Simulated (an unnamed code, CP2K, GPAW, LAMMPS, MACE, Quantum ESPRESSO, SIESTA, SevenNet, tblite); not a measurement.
# Glassy 97GeO2-3Na2O (mol %) (93 atoms) in tblite

Aim: run glassy 97GeO2-3Na2O (mol %) (93 atoms) in tblite and see how near its forces come to a plane-wave reference.

Method: the method is named at each step, in tblite 0.8.0.

## Step 1: The structure

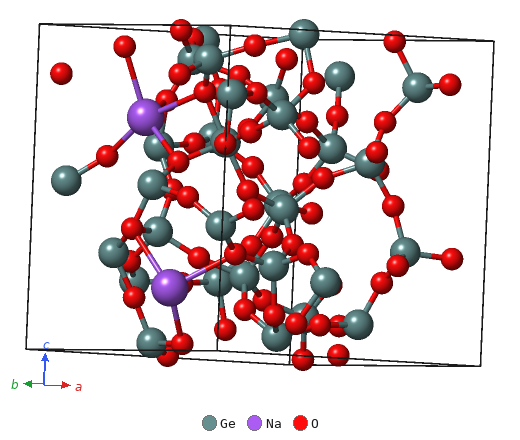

The cell as given, slightly off an axis (germanium teal, sodium purple, oxygen red). Bonds to atoms that aren't drawn are left out. Some periodic images of atoms are drawn too.

The cell holds 93 atoms: 30 Ge, 2 Na and 61 O. Cell: a = 11.292 Å, b = 11.292 Å, c = 11.292 Å, α = 90.0°, β = 90.0°, γ = 90.0°. 93 atoms (30 Ge, 2 Na, 61 O) placed at random at 3.66 g/cm³, melted at 4000 K for 10 ps at fixed volume with the Morse and Coulomb pair potential with partial charges (Pedone, Malavasi, Menziani, Cormack and Segre, J. Phys. Chem. B 110, 11780 (2006)). Quenched from 4000 K to 300 K at 60 K/ps and fixed volume, held 10 ps at zero pressure.

The yardstick, on the same geometry:

| Quantity | Value |
| --- | --- |
| method | Kohn-Sham DFT, PBE, PAW, plane waves (unnamed code); cutoff 420 eV, Γ point, fermi-dirac smearing of 0.05 eV; PAW set soft_2 |
| r.m.s. force component | 1.225 eV/Å |
| longest force | 4.214 eV/Å |
| pressure | 7.004 GPa |
| gap (highest filled to lowest empty level) | 0.96 eV |
| SCF cycles | 9 |
| time | 23 s on 4 threads of Arm Neoverse V2, shared host |
| CPU time | 89 s |

## Step 2: GFN1-xTB

Method: GFN1-xTB tight binding, diagonalisation.

File run.py:

```python
import numpy as np
from ase.io import read
from tblite.ase import TBLite

atoms = read("structure.xyz")
atoms.calc = TBLite(method="GFN1-xTB", electronic_temperature=580, accuracy=1.0, max_iterations=250, mixer_damping=0.4, verbosity=1)
energy = atoms.get_potential_energy()
forces = atoms.get_forces()
print(f"energy {energy:.6f} eV")
print("forces (eV/A)")
for i, (a, f) in enumerate(zip(atoms, forces)):
    print(f"{i:4d} {a.symbol:2s} {f[0]:10.5f} {f[1]:10.5f} {f[2]:10.5f}")
stress = -atoms.get_stress(voigt=False) * 160.21766
print("stress (GPa, compression positive)")
for row in stress:
    print(" ".join(f"{x:10.4f}" for x in row))
print("charges (e)")
print(np.array2string(atoms.get_charges(), precision=4, suppress_small=True, max_line_width=110, threshold=100000))
```

File structure.xyz:

```xyz
93
Lattice="11.29216 0.00000 0.00000 0.00000 11.29216 0.00000 0.00000 0.00000 11.29216" Properties=species:S:1:pos:R:3 pbc="T T T"
Ge 10.32657 3.06706 9.61403
Ge 3.54811 8.70750 4.26245
Ge 0.36948 0.26345 8.92916
Ge 10.91048 8.50119 10.00203
Ge 3.46489 1.52647 8.34694
Ge 6.41824 6.13627 9.01318
Ge 6.22898 7.17764 2.84856
Ge 9.21508 9.40795 5.46078
Ge 6.09099 4.82672 5.16944
Ge 1.46775 2.11423 4.40620
Ge 0.67900 5.14900 5.77108
Ge 4.49530 11.26190 2.58647
Ge 7.81259 10.90111 2.72932
Ge 7.54282 11.17754 7.70509
Ge 9.22547 7.66049 1.54556
Ge 5.87249 4.62437 0.75646
Ge 0.75341 7.39524 3.40233
Ge 9.54142 2.30665 3.85684
Ge 4.55977 1.93853 11.19155
Ge 4.35290 9.94986 7.26007
Ge 4.42879 2.98418 3.14114
Ge 3.57837 4.96098 7.38586
Ge 7.01751 11.19821 11.04735
Ge 8.38386 3.02867 6.90391
Ge 0.94696 10.63270 5.90072
Ge 9.39790 6.70359 7.43216
Ge 2.26645 7.01130 0.35017
Ge 9.09233 4.28673 1.32130
Ge 4.79194 8.77920 10.29551
Ge 2.13444 4.16285 10.19998
Na 2.08679 7.67212 8.16796
Na 1.02126 4.35110 2.21631
O 7.94968 6.23056 8.29409
O 2.23540 5.16390 0.32375
O 0.42594 5.90986 4.23648
O 5.68764 10.04946 11.04870
O 4.46876 4.74643 5.74048
O 8.44224 9.87928 3.98523
O 1.92915 0.97384 9.03170
O 3.43282 10.11597 3.22143
O 0.57737 3.68678 9.60669
O 4.13812 9.30790 8.84029
O 3.79315 0.29936 7.22687
O 1.04125 7.64581 10.57296
O 4.34895 9.04344 5.76239
O 6.10590 10.29427 7.43284
O 1.70410 0.55907 4.98459
O 5.47331 6.02471 1.65859
O 7.60335 1.55154 7.25499
O 10.55275 5.50052 6.74390
O 9.27640 3.45179 8.36444
O 7.25578 4.18329 6.31943
O 2.06997 5.61966 6.63042
O 0.98027 3.45676 5.36445
O 0.12647 10.05059 9.57778
O 10.50227 1.39684 9.73204
[... 33 atom lines left out ...]
O 7.74800 11.16490 9.39801
O 11.18263 1.79331 3.71264
O 3.17863 2.90976 10.73365
O 2.70402 2.89463 3.47482
```

The run is started by

```bash
OMP_NUM_THREADS=1 python run.py > output.txt
```

The log of the run:

```text
------------------------------------------------------------
  cycle        total energy    energy error   density error
------------------------------------------------------------
      1     -279.5088065067  -2.8017573E+02   1.1068683E+00
      2     -306.0067629244  -2.6497956E+01   9.5747716E-01
      3     -326.2449279931  -2.0238165E+01   4.7476121E-01
      4     -315.5566399465   1.0688288E+01   4.9321559E-01
      5     -335.5952794585  -2.0038640E+01   1.4549898E-01
      6     -336.0208880126  -4.2560855E-01   1.1421483E-01
      7     -337.1138300211  -1.0929420E+00   5.9406228E-02
      8     -337.1764652709  -6.2635250E-02   4.5247802E-02
      9     -337.3335344147  -1.5706914E-01   1.6201062E-02
     10     -337.3347413693  -1.2069546E-03   1.2191806E-02
     11     -337.3481393675  -1.3397998E-02   5.0296833E-03
     12     -337.3486961169  -5.5674943E-04   3.7685034E-03
     13     -337.3503019693  -1.6058523E-03   7.2664531E-04
     14     -337.3502957862   6.1830564E-06   7.0085851E-04
     15     -337.3503462906  -5.0504355E-05   2.2597517E-04
     16     -337.3503450830   1.2075509E-06   2.2377277E-04
     17     -337.3503478461  -2.7630522E-06   1.4832564E-04
     18     -337.3503490019  -1.1557960E-06   7.2554841E-05
     19     -337.3503492588  -2.5691446E-07   4.9778651E-05
     20     -337.3503494591  -2.0031575E-07   1.8624421E-05
------------------------------------------------------------
energy -9179.770585 eV
forces (eV/A)
   0 Ge   -0.67944   -0.32695    1.46260
   1 Ge    1.64132    1.50377   -0.11846
   2 Ge   -0.10939    2.21271   -1.47081
   3 Ge   -0.29009   -1.35413    0.93293
   4 Ge   -1.14775    0.68335   -0.50602
   5 Ge   -2.17938   -0.50893    0.59901
   6 Ge   -1.20496   -2.21336    0.07471
   7 Ge    0.66149    0.67682    0.15911
   8 Ge   -0.77507   -0.63287    0.43707
   9 Ge   -1.12439    0.85219    0.01156
  10 Ge    0.28993   -0.70904    0.02120
  11 Ge    0.53834    1.30356   -0.64527
  12 Ge   -0.00096    0.92892    0.95074
  13 Ge   -0.64475    0.01235   -0.29853
  14 Ge    0.61928   -2.01199    0.64542
  15 Ge    0.23496    0.78407    0.39017
  16 Ge   -0.63734   -0.65786   -1.22296
  17 Ge    0.43790   -0.33707   -0.45006
  18 Ge   -0.33944   -1.28474    0.08422
  19 Ge    0.77040    1.10180   -0.07026
  20 Ge   -0.02386   -0.85604    0.03571
  21 Ge    0.32519   -1.05322    0.41562
  22 Ge   -0.26332    0.42907   -0.71504
  23 Ge    0.11512   -0.64692   -0.23250
[...]
85 O     0.16188    1.00778   -0.42446
  86 O     0.18224   -1.65323   -0.65339
  87 O    -0.60106   -0.85403   -0.85964
  88 O     0.56985   -0.65917   -0.83279
  89 O     0.50958   -0.16507    1.97643
  90 O    -0.06136   -0.55610   -1.20520
  91 O    -0.83164    0.20121    0.54387
  92 O    -0.47408    0.98529   -0.83483
stress (GPa, compression positive)
    2.2755    -0.8715     0.4176
   -0.8715     3.5976     2.0532
    0.4176     2.0532     2.3411
charges (e)
[ 0.7186  0.7305  0.7173  0.7259  0.7245  0.7242  0.7274  0.7244  0.719   0.7286  0.7242  0.7162  0.7261
  0.718   0.727   0.7264  0.7328  0.7193  0.7442  0.7373  0.7331  0.742   0.728   0.7284  0.7073  0.7322
  0.7261  0.7107  0.7283  0.7169  0.253   0.2671 -0.3296 -0.3818 -0.3629 -0.3545 -0.3873 -0.3573 -0.3754
 -0.3517 -0.3519 -0.3555 -0.3518 -0.3854 -0.3322 -0.3898 -0.3278 -0.3869 -0.3562 -0.3526 -0.342  -0.3528
 -0.3711 -0.3743 -0.3233 -0.3616 -0.3726 -0.3911 -0.3699 -0.3877 -0.3774 -0.3355 -0.3558 -0.3548 -0.3599
 -0.3774 -0.3425 -0.381  -0.3622 -0.3267 -0.3611 -0.3282 -0.3831 -0.3751 -0.3745 -0.3705 -0.4937 -0.3639
 -0.3588 -0.3618 -0.361  -0.3986 -0.3523 -0.3281 -0.3519 -0.4155 -0.3815 -0.3539 -0.3759 -0.3529 -0.3878
 -0.3839 -0.3604]
```

Banners, paths, timers and routine set-up lines are dropped from the logs unmarked, and long logs keep their key lines alone; longer cuts are marked.

Numbers from this run, and their distance from the reference:

```yaml
r_m_s_force_component: 0.7794 eV/Å
r_m_s_difference_of_force_components: 549.6 meV/Å
longest_difference_of_force_vectors: 2131 meV/Å
force_difference_over_r_m_s_force: 44.87 %
slope_of_forces_against_the_reference_s: 0.6018
correlation_of_force_components: 0.9457
pressure: 2.738 GPa
pressure_difference: -4.266 GPa
```

Length of the force difference by element (eV/Å):

| element | atoms | mean | most |
| --- | --- | --- | --- |
| Ge | 30 | 0.96 | 1.8 |
| Na | 2 | 0.12 | 0.15 |
| O | 61 | 0.84 | 2.1 |

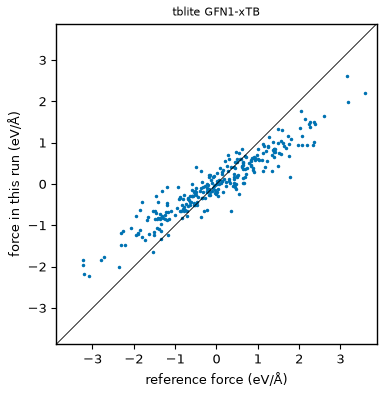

Force components against those of the reference; the line marks equality.

The surroundings of Ge25, which bears the longest force, nearest first, numbered as they follow in the input and with coordinates relative to it.

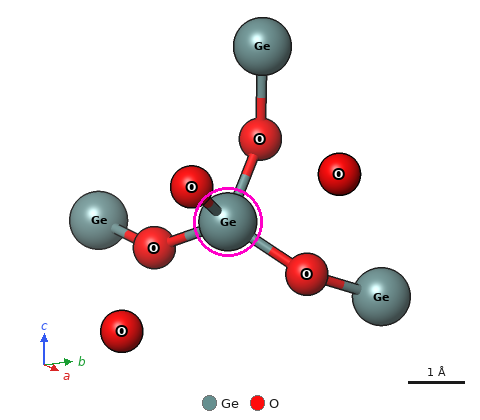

The atoms of the table, within 3.3 Å (arrows a, b, c point along x, y, z); some may hide others; the central atom is ringed.

| atom | x | y | z | distance (Å) | Mulliken charge (e) | Fx | Fy | Fz (eV/Å) |
| --- | --- | --- | --- | --- | --- | --- | --- | --- |
| Ge25 | 0.00 | 0.00 | 0.00 | 0.00 | 0.71 | -0.36 | -0.81 | 2.62 |
| O77 | 0.91 | -1.10 | 0.90 | 1.68 | -0.49 | 0.17 | -0.17 | -0.24 |
| O47 | 0.76 | 1.22 | -0.92 | 1.70 | -0.33 | 1.46 | -0.18 | -0.35 |
| O59 | -1.35 | -0.85 | -0.66 | 1.73 | -0.37 | -0.20 | -0.35 | -1.18 |
| O58 | -0.75 | 0.96 | 1.30 | 1.78 | -0.39 | -1.16 | 0.64 | 0.22 |
| O70 | 1.07 | -2.53 | -1.60 | 3.18 | -0.33 | -1.19 | -0.28 | 0.85 |
| Ge10 | 0.52 | 2.77 | -1.49 | 3.19 | 0.73 | -1.12 | 0.85 | 0.01 |
| Ge3 | -0.58 | 0.92 | 3.03 | 3.22 | 0.72 | -0.11 | 2.21 | -1.47 |
| O43 | 2.85 | 0.96 | 1.33 | 3.28 | -0.35 | 0.07 | -0.10 | -1.48 |
| Ge8 | -3.02 | -1.22 | -0.44 | 3.29 | 0.72 | 0.66 | 0.68 | 0.16 |

Atoms are counted from 1 here, from 0 in the log.

Forces lie 45 % from the reference's.

## Step 3: Summary of results

```
force difference from the reference : tblite GFN1-xTB, 45 %
```

In words: Tight binding differs by 45 % (tblite GFN1-xTB); it is another model, with fitted parameters of its own, and the xTB methods hold dispersion. Its pressure misses by -4.3 GPa. Periodic xTB results under one method name differ between programs and library versions. The quench rate of 60 K/ps is many orders above laboratory rates, so the cell is likely richer in defects and strain than a real sample. The network of bonds at the start is that of the classical potential that made the cell, and needn't be the one that DFT or experiment would give. The electronic-structure runs sample only Γ, in a cell whose shortest periodic width is 11 Å.

[Also dropped from logs without a mark: logging warnings of Python, and SIESTA's first energy breakdown and zero terms.]

[Logs are printed without paths, hosts, clocks, repeated set-up lines and the standing remarks that a program may print on its own settings, such as how far it seeks lower states.]

[Hosts, paths, dates, database ids (printed as entryN), source tags and the programs' standing remarks are cut or masked in the printed files.]

[This study's Quantum ESPRESSO runs used version 7.5.]
